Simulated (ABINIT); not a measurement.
# The band structure of BN

BN (space group R3m, No. 160), a = 2.502 Å and c = 10.119 Å. These bands were taken from an LDA calculation by ABINIT (a plane-wave cutoff of 980 eV). Dots are the computed points. Zero is the top of the valence band.

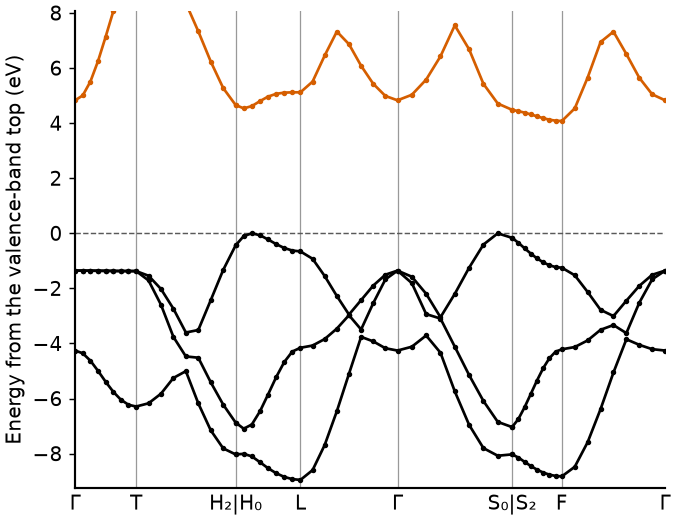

Along this path the valence-band top lies between H₀ and L (about 25 % of the way from H₀) and the conduction-band bottom at F. The gap between them is 4.08 eV and indirect; the smallest vertical gap is 4.62 eV, between H₀ and L (about 25 % of the way from H₀). Another maximum, between S₀ and Γ (about 13 % of the way from S₀), lies only 2 meV lower. The top valence bands (3 of them) reach down to −9.0 eV. Gaps from LDA tend to fall short of measured ones, often by a third or more.

Wall times in the study that this comes from, which may hold more runs than are used here (ABINIT, LDA, BN, 2 atoms, cutoff 36 Ha), all on 4 MPI ranks of Arm Neoverse V2, shared host:

| run | k-mesh | wall time |
| --- | --- | --- |
| SCF | 10×10×10 | 16 s |
| bands | – | 5.1 s |

Each time is that of one step. Some steps read the files of earlier runs, which need not all be listed here.
